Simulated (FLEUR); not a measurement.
**Magnetic state of EuO from several starts**

Wanted: the moments of EuO and the energy of each order that was tried.

Method: PBEsol with U = 6.7 eV, J = 0.7 eV on Eu f; all-electron FLAPW, Dirac cores, scalar-relativistic bands, in FLEUR MaX-R8.1.

## Step 1: The structure

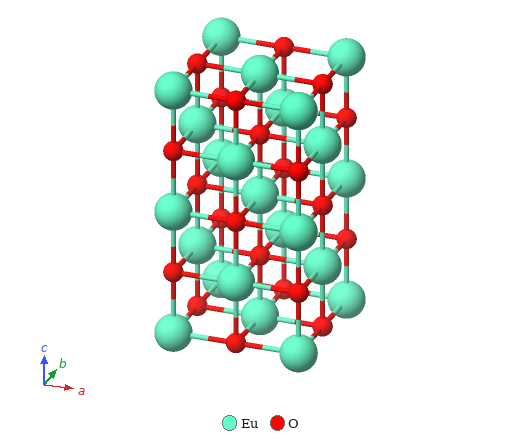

The starting structure, seen from a free direction (europium green, oxygen red). 1×1×2 cells are drawn. This picture shows the conventional cell, with its axes. Some periodic images of atoms are drawn too.

Coordinates:

```
Eu O
1.0
     0.00000    2.57195    2.57195
     2.57195    0.00000    2.57195
     2.57195    2.57195    0.00000
Eu O
1 1
Cartesian
  0.0000 0.0000 0.0000
  2.5720 2.5720 2.5720
```

## Step 2: Run 1 (ferro +)

The parallel start comes first: it shows whether parallel moments hold. The U counters the self-interaction that shrinks the moments of a localised shell.

The file n_mmp_mat seeds the f occupations with whole cubic orbitals by Hund's first rule, so that the U acts from the first pass. inpgen writes inp.xml from crystal.txt; cutoffs, mixing, functional, smearing and local orbitals are then set in the file. The k list default-1 (kpts.xml, not shown) is a Γ-centred 8×8×8 mesh; where the ranks do not divide the number of points, some are split in two of half the weight.

The input, inp.xml:

```
<?xml version="1.0" encoding="UTF-8" standalone="no"?>
<fleurInput fleurInputVersion="0.39">
   <comment>
      EuO
   </comment>
   <calculationSetup>
      <cutoffs Kmax="3.6" Gmax="10.8" GmaxXC="10.8" numbands="0"/>
      <scfLoop itmax="130" minDistance="0.0001" maxIterBroyd="15" imix="Anderson" alpha="0.05" precondParam="0.0" spinf="2.0" sdNocoIR="T"/>
      <coreElectrons ctail="T" frcor="F" kcrel="0" coretail_lmax="0"/>
      <xcFunctional name="PBEs" relativisticCorrections="F"/>
      <magnetism jspins="2"/>
      <soc l_soc="F" theta="0.0" phi="0.0" spav="F"/>
      <expertModes spex="0" secvar="F"/>
      <geometryOptimization l_f="F" forcealpha="1.0" forcemix="BFGS" epsdisp="0.00001" epsforce="0.00001"/>
      <ldaU l_linMix="F" mixParam="0.05" spinf="1.0"/>
   </calculationSetup>
   <cell>
      <bzIntegration valenceElectrons="23.0" mode="hist" fermiSmearingEnergy="0.00110248">
         <kPointListSelection listName="default-1"/>
         <xi:include xmlns:xi="http://www.w3.org/2001/XInclude" href="kpts.xml"> </xi:include>
      </bzIntegration>
      <xi:include xmlns:xi="http://www.w3.org/2001/XInclude" href="sym.xml"> </xi:include>
      <bulkLattice scale="1.0">
         <bravaisMatrix>
            <row-1>    0.0000000000000000     4.8602811061649698     4.8602811061649698</row-1>
            <row-2>    4.8602811061649698     0.0000000000000000     4.8602811061649698</row-2>
            <row-3>    4.8602811061649698     4.8602811061649698     0.0000000000000000</row-3>
         </bravaisMatrix>
      </bulkLattice>
   </cell>
   <atomSpecies>
      <species name="Europium (7.000" element="Eu" atomicNumber="63">
         <mtSphere radius="2.8" gridPoints="925" logIncrement="0.014"/>
         <atomicCutoffs lmax="10" lnonsphr="8"/>
         <electronConfig flipSpins="F">
            <coreConfig>(1s1/2) (2s1/2) (2p1/2) (2p3/2) (3s1/2) (3p1/2) (3p3/2) (4s1/2) (3d3/2) (3d5/2) (4p1/2) (4p3/2) (4d3/2) (4d5/2)</coreConfig>
            <valenceConfig>(5s1/2) (5p1/2) (5p3/2) (6s1/2) (4f5/2) (4f7/2)</valenceConfig>
            <stateOccupation state="(4f5/2)" spinUp="3.0" spinDown="0.0"/>
            <stateOccupation state="(4f7/2)" spinUp="4.0" spinDown="0.0"/>
         </electronConfig>
         <energyParameters s="6" p="6" d="5" f="4"/>
         <ldaU l="3" U="6.7" J="0.7" l_amf="F"/>
         <lo type="SCLO" l="0" n="5" eDeriv="0"/>
         <lo type="SCLO" l="1" n="5" eDeriv="0"/>
      </species>
      <species name="Oxygen (O)" element="O" atomicNumber="8">
         <mtSphere radius="1.71" gridPoints="565" logIncrement="0.019"/>
         <atomicCutoffs lmax="6" lnonsphr="4"/>
         <electronConfig flipSpins="F">
            <coreConfig>(1s1/2)</coreConfig>
            <valenceConfig>(2s1/2) (2p1/2) (2p3/2)</valenceConfig>
            <stateOccupation state="(2p1/2)" spinUp="0.666667" spinDown="0.666667"/>
            <stateOccupation state="(2p3/2)" spinUp="1.333333" spinDown="1.333333"/>
         </electronConfig>
         <energyParameters s="2" p="2" d="3" f="4"/>
      </species>
   </atomSpecies>
   <atomGroups>
      <atomGroup species="Europium (7.000">
         <relPos label="                   1">.0000000000 .0000000000 .0000000000</relPos>
         <force calculate="T" relaxXYZ="TTT"/>
      </atomGroup>
      <atomGroup species="Oxygen (O)">
         <relPos label="                   2">1.000/2.000 1.000/2.000 1.000/2.000</relPos>
         <force calculate="T" relaxXYZ="TTT"/>
      </atomGroup>
   </atomGroups>
   <output dos="F" band="F" slice="F">
      <bandDOS minEnergy="-.5*Htr" maxEnergy="0.5*Htr" sigma="0.015" storeEVData="T"/>
      <plotting iplot="0" polar="F">
         <plot TwoD="T" vec1="  1.0  0.0  0.0" vec2="  0.0  1.0  0.0" vec3="  0.0  0.0  1.0" zero="  0.0  0.0  0.0" file="plot"/>
      </plotting>
      <moessbauerParams electricFieldGradient="F" isomerShift="F" coreHyperfine="F" valenceHyperfine="F"/>
   </output>
</fleurInput>
```

The input, crystal.txt:

```
EuO
&input film=F cartesian=F /
0.00000000000  2.57195000000  2.57195000000
2.57195000000  0.00000000000  2.57195000000
2.57195000000  2.57195000000  0.00000000000
1.8897261246
1.0 1.0 1.0

2
63 0.00000000000  0.00000000000  0.00000000000 : 7.000
8 0.50000000000  0.50000000000  0.50000000000

&kpt div1=8 div2=8 div3=8 gamma=T /
```

Run with:

```
> OMP_NUM_THREADS=1 inpgen -f crystal.txt > inpgen.log  # inp.xml is then edited as shown
> OMP_NUM_THREADS=1 mpirun -n 4 fleur_MPI > fleur.log
```

Log:

```text
Welcome to FLEUR        (www.flapw.de)
      MaX-Release 8.1          (www.max-centre.eu)

 ========== k-point set info ==========
 Selected k-point list: default-1
 k-point list type: mesh
 0 x 0 x 0
 Number of k points: 32

 ------------Calculation Setup---------------------------
 Number of MPI-tasks      :            4
 Number of PE/node        :            4
 Number of OMP-threads    :            1
 k-points in parallel     :            4
 pe's per k-point         :            1
 No of k-point loops      :            8
 Eigenvalue solver        :       lapack
 Number of basis functions:          202
 Approximate size of matrices (H+S) per k-point:         0.001 GB
 --------------------------------------------------------
 Iteration:     1   Distance:      19.35104505 me/bohr^3
 Iteration:     2   Distance:      15.80245006 me/bohr^3
 Iteration:     3   Distance:       6.18078201 me/bohr^3
 Iteration:     4   Distance:       5.70734570 me/bohr^3
 Iteration:     5   Distance:       3.38314843 me/bohr^3
 Iteration:     6   Distance:       1.29396309 me/bohr^3
 Iteration:     7   Distance:       0.52031890 me/bohr^3
 Iteration:     8   Distance:       0.78756183 me/bohr^3
 Iteration:     9   Distance:       0.19526825 me/bohr^3
 Iteration:    10   Distance:       0.07384929 me/bohr^3
 Iteration:    11   Distance:       0.05130933 me/bohr^3
 Iteration:    12   Distance:       0.01010616 me/bohr^3
 Iteration:    13   Distance:       0.01057976 me/bohr^3
 Iteration:    14   Distance:       0.00129379 me/bohr^3
 Iteration:    15   Distance:       0.00050982 me/bohr^3
 Iteration:    16   Distance:       0.00048343 me/bohr^3
 Iteration:    17   Distance:       0.00039608 me/bohr^3
 Iteration:    18   Distance:       0.00008348 me/bohr^3

 ********************************************************************
 Run finished successfully
 Stop message:
   all done
 ********************************************************************

--- out.xml (last complete iteration) ---
<iteration numberForCurrentRun="   18" overallNumber="   18">
         [... left out ...]
         <bandgap value="0.1751493264" units="eV"/>
         <sumValenceSingleParticleEnergies value="-1.6640308836" units="Htr"/>
         <FermiEnergy value="0.3082107897" units="Htr"/>
         <valenceDensity>
            <mtCharges spin="1">
               <mtCharge atomType="1" total="11.1201605" s="1.0479638" p="2.9507094" d="0.2348895" f="6.8774871"/>
               <mtCharge atomType="2" total="2.6465264" s="0.8252152" p="1.8166076" d="0.0039385" f="0.0006401"/>
            </mtCharges>
            <mtCharges spin="2">
               <mtCharge atomType="1" total="4.1718946" s="1.0385127" p="2.9176291" d="0.1697442" f="0.0366966"/>
               <mtCharge atomType="2" total="2.7447729" s="0.8311618" p="1.9114002" d="0.0018097" f="0.0003282"/>
            </mtCharges>
            <spinDependentCharge spin="1" total="15.0000000" interstitial="1.2333131" mtSpheres="13.7666869"/>
            <spinDependentCharge spin="2" total="8.0000000" interstitial="1.0833325" mtSpheres="6.9166675"/>
            <totalCharge value="23.0000000000"/>
         </valenceDensity>
         [... left out ...]
         <allElectronCharges>
            <spinDependentCharge spin="1" total="39.0000000" interstitial="1.2333222" mtSpheres="37.7666778"/>
            <spinDependentCharge spin="2" total="32.0000000" interstitial="1.0833436" mtSpheres="30.9166564"/>
            <totalCharge value="70.9999999919"/>
         </allElectronCharges>
         <magneticMomentsInMTSpheres units="muBohr">
            <globalMagMoment atomType="1" vec="0.00000   0.00000   6.94827"/>
            <localMagMoment atomType="1" vec="0.00000   0.00000   6.94827"/>
            <globalMagMoment atomType="2" vec="0.00000   0.00000  -0.09825"/>
            <localMagMoment atomType="2" vec="0.00000   0.00000  -0.09825"/>
         </magneticMomentsInMTSpheres>
         <moessbauerParams unitsHFF="kG" unitsIS="e/bohr^3" unitsEFG="Htr/bohr^2">
         </moessbauerParams>
         <totalEnergy value="   -10923.8484833081" units="Htr">
            <sumOfEigenvalues value="    -6704.1837413923">
               <coreElectrons value="-6702.5197105087"/>
               <valenceElectrons value="-1.6640308836"/>
            </sumOfEigenvalues>
            <densityCoulombPotentialIntegral value="-18247.8451253549"/>
            <densityEffectivePotentialIntegral value="-18574.4924977000"/>
            <chargeDenXCDenIntegral value="-248.2828844715"/>
            <FockExchangeEnergyValence value="0.0000000000"/>
            <FockExchangeEnergyCore value="0.0000000000"/>
            <atomTypeDependentContributions atomType="1">
               <electronNucleiInteractionDifferentMTs value="13303.2113189047"/>
               <MadelungTerm value="-28.2224013168"/>
            </atomTypeDependentContributions>
            <atomTypeDependentContributions atomType="2">
               <electronNucleiInteractionDifferentMTs value="88.3925282292"/>
               <MadelungTerm value="-2.8705453287"/>
            </atomTypeDependentContributions>
            <dftUCorrection value="-0.7450013126"/>
            <tkbTimesEntropy value="0.0000032183"/>
            <freeEnergy value="-10923.8484865264"/>
            <extrapolationTo0K value="-10923.8484849172"/>
         </totalEnergy>
         <ldaUDensityMatrix>
            <densityMatrixFor spin="1" atomType="1" uIndex="1" l="3" U="6.70000000" J="0.70000000">
               (+0.98447,+0.00000) (+0.00000,+0.00000) (+0.00000,+0.00000) (+0.00000,+0.00000) (+0.00087,+0.00000) (+0.00000,+0.00000) (+0.00000,+0.00000)
               (+0.00000,+0.00000) (+0.97768,+0.00000) (+0.00000,+0.00000) (+0.00000,+0.00000) (+0.00000,+0.00000) (+0.00566,+0.00000) (+0.00000,+0.00000)
               (+0.00000,+0.00000) (+0.00000,+0.00000) (+0.98402,+0.00000) (+0.00000,+0.00000) (+0.00000,+0.00000) (+0.00000,+0.00000) (+0.00087,+0.00000)
               (+0.00000,+0.00000) (+0.00000,+0.00000) (+0.00000,+0.00000) (+0.98514,+0.00000) (+0.00000,+0.00000) (+0.00000,+0.00000) (+0.00000,+0.00000)
               (+0.00087,+0.00000) (+0.00000,+0.00000) (+0.00000,+0.00000) (+0.00000,+0.00000) (+0.98402,+0.00000) (+0.00000,+0.00000) (+0.00000,+0.00000)
               (+0.00000,+0.00000) (+0.00566,+0.00000) (+0.00000,+0.00000) (+0.00000,+0.00000) (+0.00000,+0.00000) (+0.97768,+0.00000) (+0.00000,+0.00000)
               (+0.00000,+0.00000) (+0.00000,+0.00000) (+0.00087,+0.00000) (+0.00000,+0.00000) (+0.00000,+0.00000) (+0.00000,+0.00000) (+0.98447,+0.00000)
            </densityMatrixFor>
            <densityMatrixFor spin="2" atomType="1" uIndex="1" l="3" U="6.70000000" J="0.70000000">
               (+0.00695,+0.00000) (+0.00000,+0.00000) (+0.00000,+0.00000) (+0.00000,+0.00000) (+0.00331,+0.00000) (+0.00000,+0.00000) (+0.00000,+0.00000)
               (+0.00000,+0.00000) (+0.00139,+0.00000) (+0.00000,+0.00000) (+0.00000,+0.00000) (+0.00000,+0.00000) (+0.00129,+0.00000) (+0.00000,+0.00000)
               (+0.00000,+0.00000) (+0.00000,+0.00000) (+0.00524,+0.00000) (+0.00000,+0.00000) (+0.00000,+0.00000) (+0.00000,+0.00000) (+0.00331,+0.00000)
               (+0.00000,+0.00000) (+0.00000,+0.00000) (+0.00000,+0.00000) (+0.00952,+0.00000) (+0.00000,+0.00000) (+0.00000,+0.00000) (+0.00000,+0.00000)
               (+0.00331,+0.00000) (+0.00000,+0.00000) (+0.00000,+0.00000) (+0.00000,+0.00000) (+0.00524,+0.00000) (+0.00000,+0.00000) (+0.00000,+0.00000)
               (+0.00000,+0.00000) (+0.00129,+0.00000) (+0.00000,+0.00000) (+0.00000,+0.00000) (+0.00000,+0.00000) (+0.00139,+0.00000) (+0.00000,+0.00000)
               (+0.00000,+0.00000) (+0.00000,+0.00000) (+0.00331,+0.00000) (+0.00000,+0.00000) (+0.00000,+0.00000) (+0.00000,+0.00000) (+0.00695,+0.00000)
            </densityMatrixFor>
         </ldaUDensityMatrix>
         <ldaUDensityMatrixConvergence>
            <distance spin="1" distance="0.000000"/>
            <distance spin="2" distance="0.000000"/>
         </ldaUDensityMatrixConvergence>
         <densityConvergence units="me/bohr^3">
            <chargeDensity spin="1" distance="0.0000640749"/>
            <chargeDensity spin="2" distance="0.0000318791"/>
            <overallChargeDensity distance="0.0000834801"/>
            <spinDensity distance="0.0000572259"/>
         </densityConvergence>
      </iteration>
```

Elapsed: 12 s, on 4 MPI ranks of Arm Neoverse V1, shared host; peak memory 0.22 GiB; 46 s of CPU time.

Spin moment in the muffin-tin sphere by atom:

```csv
atom,spin moment in the muffin-tin sphere (μB)
Eu1,6.95
O2,-0.10
```

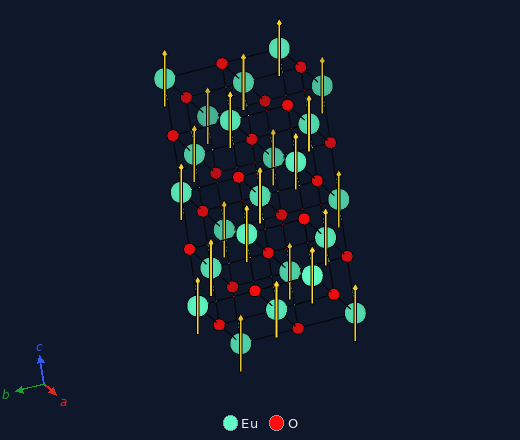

Spin moment in the muffin-tin sphere as arrows, the longest 6.95 μB. Up and down stand for the sign. Arrows give size and sign along the axis of quantisation, drawn up and down the page. 1×1×2 conventional cells are drawn. Some periodic images of atoms are drawn too.

Read from the output:

| Property | Result |
| --- | --- |
| free energy | -297253.0605 eV |
| program's band gap on this mesh (in a metal only a level spacing) | 0.1751 eV |
| magnetization | 7 μB |
| final state | ferromagnetic, with opposed induced moments |

After 18 cycles the largest moment stands at 6.95 μB.

(Part 1 of 3 ends here.)

[Logs and program files are shortened in this print: banners, set-up blocks, solver, clock and traceback lines can be left out without a mark of their own.]

[Logs are printed without paths, hosts, clocks, repeated set-up lines and the standing remarks that a program may print on its own settings, such as how far it seeks lower states.]

[Hosts, paths, dates, database ids (printed as entryN), source tags and the programs' standing remarks are cut or masked in the printed files.]

[Where a cell is said to come from a database of computed structures, the database is the Materials Project.]
